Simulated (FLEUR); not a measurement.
# Magnetic state of MnSb from several starts, part 2 of 3

Wanted: the moments of MnSb and the energy of each order that was tried.

FLEUR MaX-R8.1; PBEsol; all-electron FLAPW, Dirac cores, scalar-relativistic bands.

So far, largest spin moment in the muffin-tin sphere (μB): step 2 (run 1 (ferro ++)) 3.48.

The database entry behind the starting cell differs from later determinations by our own check (a about 0.5 % long), so it need not match the best structure at ambient conditions.

**3. Order 2, typed as antiferro +-**

Reversing part of the moments tests the sign of the couplings between them.

inp.xml reads:

```
<?xml version="1.0" encoding="UTF-8" standalone="no"?>
<fleurInput fleurInputVersion="0.39">
   <comment>
      MnSb
   </comment>
   <calculationSetup>
      <cutoffs Kmax="3.6" Gmax="10.8" GmaxXC="10.8" numbands="0"/>
      <scfLoop itmax="90" minDistance="0.00002" maxIterBroyd="15" imix="Anderson" alpha="0.05" precondParam="0.0" spinf="2.0" sdNocoIR="T"/>
      <coreElectrons ctail="T" frcor="F" kcrel="1" coretail_lmax="0"/>
      <xcFunctional name="PBEs" relativisticCorrections="F"/>
      <magnetism jspins="2"/>
      <soc l_soc="F" theta="0.0" phi="0.0" spav="F"/>
      <expertModes spex="0" secvar="F"/>
      <geometryOptimization l_f="F" forcealpha="1.0" forcemix="BFGS" epsdisp="0.00001" epsforce="0.00001"/>
      <ldaU l_linMix="F" mixParam="0.05" spinf="1.0"/>
   </calculationSetup>
   <cell>
      <bzIntegration valenceElectrons="60.0" mode="hist" fermiSmearingEnergy="0.00183747">
         <kPointListSelection listName="default-1"/>
         <xi:include xmlns:xi="http://www.w3.org/2001/XInclude" href="kpts.xml"> </xi:include>
      </bzIntegration>
      <xi:include xmlns:xi="http://www.w3.org/2001/XInclude" href="sym.xml"> </xi:include>
      <bulkLattice scale="1.0">
         <bravaisMatrix>
            <row-1>    7.8423634170900005     0.0000000000000000     0.0000000000000000</row-1>
            <row-2>   -3.9211817085450003     6.7916859448994336     0.0000000000000000</row-2>
            <row-3>    0.0000000000000000     0.0000000000000000    10.9226170001879996</row-3>
         </bravaisMatrix>
      </bulkLattice>
   </cell>
   <atomSpecies>
      <species name="Manganese 3.500" element="Mn" atomicNumber="25">
         <mtSphere radius="2.58" gridPoints="853" logIncrement="0.014"/>
         <atomicCutoffs lmax="10" lnonsphr="8"/>
         <electronConfig flipSpins="F">
            <coreConfig>(1s1/2) (2s1/2) (2p1/2) (2p3/2)</coreConfig>
            <valenceConfig>(3s1/2) (3p1/2) (3p3/2) (4s1/2) (3d3/2) (3d5/2)</valenceConfig>
            <stateOccupation state="(3d3/2)" spinUp="1.25" spinDown="0.75"/>
            <stateOccupation state="(3d5/2)" spinUp="3.0" spinDown="0.0"/>
         </electronConfig>
         <energyParameters s="4" p="4" d="3" f="4"/>
         <lo type="SCLO" l="0" n="3" eDeriv="0"/>
         <lo type="SCLO" l="1" n="3" eDeriv="0"/>
      </species>
      <species name="Manganese -3.500" element="Mn" atomicNumber="25">
         <mtSphere radius="2.58" gridPoints="853" logIncrement="0.014"/>
         <atomicCutoffs lmax="10" lnonsphr="8"/>
         <electronConfig flipSpins="F">
            <coreConfig>(1s1/2) (2s1/2) (2p1/2) (2p3/2)</coreConfig>
            <valenceConfig>(3s1/2) (3p1/2) (3p3/2) (4s1/2) (3d3/2) (3d5/2)</valenceConfig>
            <stateOccupation state="(3d3/2)" spinUp="0.75" spinDown="1.25"/>
            <stateOccupation state="(3d5/2)" spinUp="0.0" spinDown="3.0"/>
         </electronConfig>
         <energyParameters s="4" p="4" d="3" f="4"/>
         <lo type="SCLO" l="0" n="3" eDeriv="0"/>
         <lo type="SCLO" l="1" n="3" eDeriv="0"/>
      </species>
      <species name="Antimony (Sb)" element="Sb" atomicNumber="51">
         <mtSphere radius="2.58" gridPoints="853" logIncrement="0.015"/>
         <atomicCutoffs lmax="10" lnonsphr="8"/>
         <electronConfig flipSpins="F">
            <coreConfig>(1s1/2) (2s1/2) (2p1/2) (2p3/2) (3s1/2) (3p1/2) (3p3/2) (4s1/2) (3d3/2) (3d5/2) (4p1/2) (4p3/2)</coreConfig>
            <valenceConfig>(5s1/2) (4d3/2) (4d5/2) (5p1/2) (5p3/2)</valenceConfig>
            <stateOccupation state="(5p1/2)" spinUp="0.500000" spinDown="0.500000"/>
            <stateOccupation state="(5p3/2)" spinUp="1.000000" spinDown="1.000000"/>
         </electronConfig>
         <energyParameters s="5" p="5" d="5" f="4"/>
         <lo type="SCLO" l="2" n="4" eDeriv="0"/>
      </species>
   </atomSpecies>
   <atomGroups>
      <atomGroup species="Manganese 3.500">
         <relPos label="                   1">.0000000000 .0000000000 .0000000000</relPos>
         <force calculate="T" relaxXYZ="TTT"/>
      </atomGroup>
      <atomGroup species="Manganese -3.500">
         <relPos label="                   2">.0000000000 .0000000000 1.000/2.000</relPos>
         <force calculate="T" relaxXYZ="TTT"/>
      </atomGroup>
      <atomGroup species="Antimony (Sb)">
         <relPos label="                   3">1.000/3.000 -1.000/3.000 1.000/4.000</relPos>
         <relPos label="                   4">-1.000/3.000 1.000/3.000 -1.000/4.000</relPos>
         <force calculate="T" relaxXYZ="TTT"/>
      </atomGroup>
   </atomGroups>
   <output dos="F" band="F" slice="F">
      <bandDOS minEnergy="-.5*Htr" maxEnergy="0.5*Htr" sigma="0.015" storeEVData="T"/>
      <plotting iplot="0" polar="F">
         <plot TwoD="T" vec1="  1.0  0.0  0.0" vec2="  0.0  1.0  0.0" vec3="  0.0  0.0  1.0" zero="  0.0  0.0  0.0" file="plot"/>
      </plotting>
      <moessbauerParams electricFieldGradient="F" isomerShift="T" coreHyperfine="T" valenceHyperfine="T"/>
   </output>
</fleurInput>
```

crystal.txt reads:

```
MnSb
&input film=F cartesian=F /
4.15000000000  0.00000000000  0.00000000000
-2.07500000000  3.59400542570  0.00000000000
0.00000000000  0.00000000000  5.78000000000
1.8897261246
1.0 1.0 1.0

4
25 0.00000000000  0.00000000000  0.00000000000 : 3.500
25 0.00000000000  0.00000000000  0.50000000000 : -3.500
51 0.33333333333  0.66666666667  0.25000000000
51 0.66666666667  0.33333333333  0.75000000000

&kpt div1=8 div2=8 div3=8 gamma=T /
```

The run is started by

```console
$ OMP_NUM_THREADS=1 inpgen -f crystal.txt > inpgen.log  # inp.xml is then edited as shown
$ OMP_NUM_THREADS=1 mpirun -n 4 fleur_MPI > fleur.log
```

The log of the run:

```text
[banner, memory and clock lines left out]
Welcome to FLEUR        (www.flapw.de)
      MaX-Release 8.1          (www.max-centre.eu)

 ========== k-point set info ==========
 Selected k-point list: default-1
 k-point list type: mesh
 0 x 0 x 0
 Number of k points: 68

 ------------Calculation Setup---------------------------
 Number of PE/node        :            4
 Number of OMP-threads    :            1
 k-points in parallel     :            4
 pe's per k-point         :            1
 No of k-point loops      :           17
 Eigenvalue solver        :       lapack
 Number of basis functions:          511
 Approximate size of matrices (H+S) per k-point:         0.004 GB
 [... lines of the core solver left out ...]
 Iteration:     1   Distance:       8.48301081 me/bohr^3
 [... lines of the core solver left out ...]
 Iteration:     2   Distance:       5.91523518 me/bohr^3
 [... lines of the core solver left out ...]
 Iteration:     3   Distance:       4.11669311 me/bohr^3
 [... lines of the core solver left out ...]
 Iteration:     4   Distance:       2.53755907 me/bohr^3
 [... lines of the core solver left out ...]
 Iteration:     5   Distance:       1.85405954 me/bohr^3
 [... lines of the core solver left out ...]
 Iteration:     6   Distance:       0.70734058 me/bohr^3
 [... lines of the core solver left out ...]
 Iteration:     7   Distance:       0.44297263 me/bohr^3
 [... lines of the core solver left out ...]
[... rest left out ...]

--- out.xml (last complete iteration) ---
<iteration numberForCurrentRun="   21" overallNumber="   21">
         [... left out ...]
         <bandgap value="-0.0000000002" units="eV"/>
         <sumValenceSingleParticleEnergies value="-40.4865192246" units="Htr"/>
         <FermiEnergy value="0.2764447938" units="Htr"/>
         <valenceDensity>
            <mtCharges spin="1">
               <mtCharge atomType="1" total="8.7796580" s="1.2241127" p="3.2321547" d="4.3105941" f="0.0105847"/>
               <mtCharge atomType="2" total="5.3511854" s="1.1731986" p="3.1804149" d="0.9834214" f="0.0112055"/>
               <mtCharge atomType="3" total="6.5050894" s="0.6641145" p="0.8167548" d="5.0123889" f="0.0093641"/>
            </mtCharges>
            <mtCharges spin="2">
               <mtCharge atomType="1" total="5.3511854" s="1.1731986" p="3.1804149" d="0.9834214" f="0.0112055"/>
               <mtCharge atomType="2" total="8.7796580" s="1.2241127" p="3.2321547" d="4.3105941" f="0.0105847"/>
               <mtCharge atomType="3" total="6.5050894" s="0.6641145" p="0.8167548" d="5.0123889" f="0.0093641"/>
            </mtCharges>
            <spinDependentCharge spin="1" total="30.0000000" interstitial="2.8589778" mtSpheres="27.1410222"/>
            <spinDependentCharge spin="2" total="30.0000000" interstitial="2.8589778" mtSpheres="27.1410222"/>
            <totalCharge value="59.9999999999"/>
         </valenceDensity>
         [... left out ...]
         <magneticMomentsInMTSpheres units="muBohr">
            <globalMagMoment atomType="1" vec="0.00000   0.00000   3.42848"/>
            <localMagMoment atomType="1" vec="0.00000   0.00000   3.42848"/>
            <globalMagMoment atomType="2" vec="0.00000   0.00000  -3.42848"/>
            <localMagMoment atomType="2" vec="0.00000   0.00000  -3.42848"/>
            <globalMagMoment atomType="3" vec="0.00000   0.00000   0.00000"/>
            <localMagMoment atomType="3" vec="0.00000   0.00000   0.00000"/>
         </magneticMomentsInMTSpheres>
         [... left out ...]
         <totalEnergy value="   -15276.7490987779" units="Htr">
            <sumOfEigenvalues value="    -9189.8799130273">
               <coreElectrons value="-9149.3933938027"/>
               <valenceElectrons value="-40.4865192246"/>
            </sumOfEigenvalues>
            <densityCoulombPotentialIntegral value="-24634.3417591054"/>
            <densityEffectivePotentialIntegral value="-25209.9826919842"/>
            <chargeDenXCDenIntegral value="-438.2218927316"/>
            <FockExchangeEnergyValence value="0.0000000000"/>
            <FockExchangeEnergyCore value="0.0000000000"/>
         [... left out ...]
            <tkbTimesEntropy value="0.0012083262"/>
            <freeEnergy value="-15276.7503071041"/>
            <extrapolationTo0K value="-15276.7497029410"/>
         </totalEnergy>
         <densityConvergence units="me/bohr^3">
            <chargeDensity spin="1" distance="0.0000063287"/>
            <chargeDensity spin="2" distance="0.0000063409"/>
            <overallChargeDensity distance="0.0000090864"/>
            <spinDensity distance="0.0000088292"/>
         </densityConvergence>
      </iteration>
```

It took 84 s on 4 MPI ranks of AMD EPYC 7R13 (Zen 3), shared host; peak memory 0.38 GiB; 5.6 min of CPU time.

Spin moment in the muffin-tin sphere by atom:

```csv
atom,spin moment in the muffin-tin sphere (μB)
Mn1,3.43
Mn2,-3.43
Sb3,0.00
Sb4,0.00
```

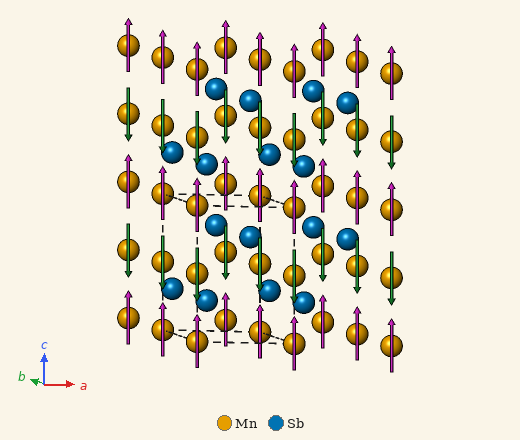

Spin moment in the muffin-tin sphere as arrows, the longest 3.43 μB. Up and down stand for the sign. Arrows give size and sign along the axis of quantisation, drawn up and down the page. The two directions have two colours. 2×2×2 cells are drawn. Some periodic images of atoms are drawn too.

Numbers from this step:

| Item | Value |
| --- | --- |
| free energy | -415701.5532 eV |
| magnetization | 0 μB |
| final state | antiferromagnetic |

It lies 113 meV a seeded atom over the first start, and its largest moment is 3.43 μB against 3.48 μB.

**4. Run 3 (no spin polarisation)**

A spinless run gives the zero against which the gain from the moments is read.

Edit inp.xml of step 3 so:

```diff
@@ -10,3 +10,3 @@
       <xcFunctional name="PBEs" relativisticCorrections="F"/>
-      <magnetism jspins="2"/>
+      <magnetism jspins="1"/>
       <soc l_soc="F" theta="0.0" phi="0.0" spav="F"/>
@@ -31,3 +31,3 @@
    <atomSpecies>
-      <species name="Manganese 3.500" element="Mn" atomicNumber="25">
+      <species name="Manganese (Mn)" element="Mn" atomicNumber="25">
          <mtSphere radius="2.58" gridPoints="853" logIncrement="0.014"/>
@@ -37,17 +37,4 @@
             <valenceConfig>(3s1/2) (3p1/2) (3p3/2) (4s1/2) (3d3/2) (3d5/2)</valenceConfig>
-            <stateOccupation state="(3d3/2)" spinUp="1.25" spinDown="0.75"/>
-            <stateOccupation state="(3d5/2)" spinUp="3.0" spinDown="0.0"/>
-         </electronConfig>
-         <energyParameters s="4" p="4" d="3" f="4"/>
-         <lo type="SCLO" l="0" n="3" eDeriv="0"/>
-         <lo type="SCLO" l="1" n="3" eDeriv="0"/>
-      </species>
-      <species name="Manganese -3.500" element="Mn" atomicNumber="25">
-         <mtSphere radius="2.58" gridPoints="853" logIncrement="0.014"/>
-         <atomicCutoffs lmax="10" lnonsphr="8"/>
-         <electronConfig flipSpins="F">
-            <coreConfig>(1s1/2) (2s1/2) (2p1/2) (2p3/2)</coreConfig>
-            <valenceConfig>(3s1/2) (3p1/2) (3p3/2) (4s1/2) (3d3/2) (3d5/2)</valenceConfig>
-            <stateOccupation state="(3d3/2)" spinUp="0.75" spinDown="1.25"/>
-            <stateOccupation state="(3d5/2)" spinUp="0.0" spinDown="3.0"/>
+            <stateOccupation state="(3d3/2)" spinUp="1.000000" spinDown="1.000000"/>
+            <stateOccupation state="(3d5/2)" spinUp="1.500000" spinDown="1.500000"/>
          </electronConfig>
@@ -71,7 +58,4 @@
    <atomGroups>
-      <atomGroup species="Manganese 3.500">
+      <atomGroup species="Manganese (Mn)">
          <relPos label="                   1">.0000000000 .0000000000 .0000000000</relPos>
-         <force calculate="T" relaxXYZ="TTT"/>
-      </atomGroup>
-      <atomGroup species="Manganese -3.500">
          <relPos label="                   2">.0000000000 .0000000000 1.000/2.000</relPos>
```

Edit crystal.txt of step 3 so:

```diff
@@ -9,4 +9,4 @@
 4
-25 0.00000000000  0.00000000000  0.00000000000 : 3.500
-25 0.00000000000  0.00000000000  0.50000000000 : -3.500
+25 0.00000000000  0.00000000000  0.00000000000
+25 0.00000000000  0.00000000000  0.50000000000
 51 0.33333333333  0.66666666667  0.25000000000
```

The log of the run:

```text
[banner, memory and clock lines left out]
Welcome to FLEUR        (www.flapw.de)
      MaX-Release 8.1          (www.max-centre.eu)

 ========== k-point set info ==========
 Selected k-point list: default-1
 k-point list type: mesh
 0 x 0 x 0
 Number of k points: 52

 [... set-up left out ...]
 Iteration:     1   Distance:       0.00000000 me/bohr^3

 ********************************************************************
 Run finished successfully
 Stop message:
   all done
 ********************************************************************
```

The job ended after 3.5 s (4 MPI ranks; peak memory 0.2 GiB).

The run ended without a usable result.

**5. Ranking**

Free energies are divided by the number of seeded atoms.

Orders:

| start | final state | typed order kept | energy over the lowest (meV a seeded atom) | largest sphere moment (μB) | net moment (μB a primitive cell) | mesh matched | CPU time (s) |
| --- | --- | --- | --- | --- | --- | --- | --- |
| ferro ++ | ferromagnetic, with opposed induced moments | yes | 0 | 3.479 | 6.697 | yes | 231.3 |
| antiferro +- | antiferromagnetic | yes | 112.8 | 3.428 | 0 | yes | 335 |

(Continued in part 3 of 3.)

[Logs and program files are shortened in this print: banners, set-up blocks, solver, clock and traceback lines can be left out without a mark of their own.]

[Logs are printed without paths, hosts, clocks, repeated set-up lines and the standing remarks that a program may print on its own settings, such as how far it seeks lower states.]

[Hosts, paths, dates, database ids (printed as entryN), source tags and the programs' standing remarks are cut or masked in the printed files.]

[Where a cell is said to come from a database of computed structures, the database is the Materials Project.]
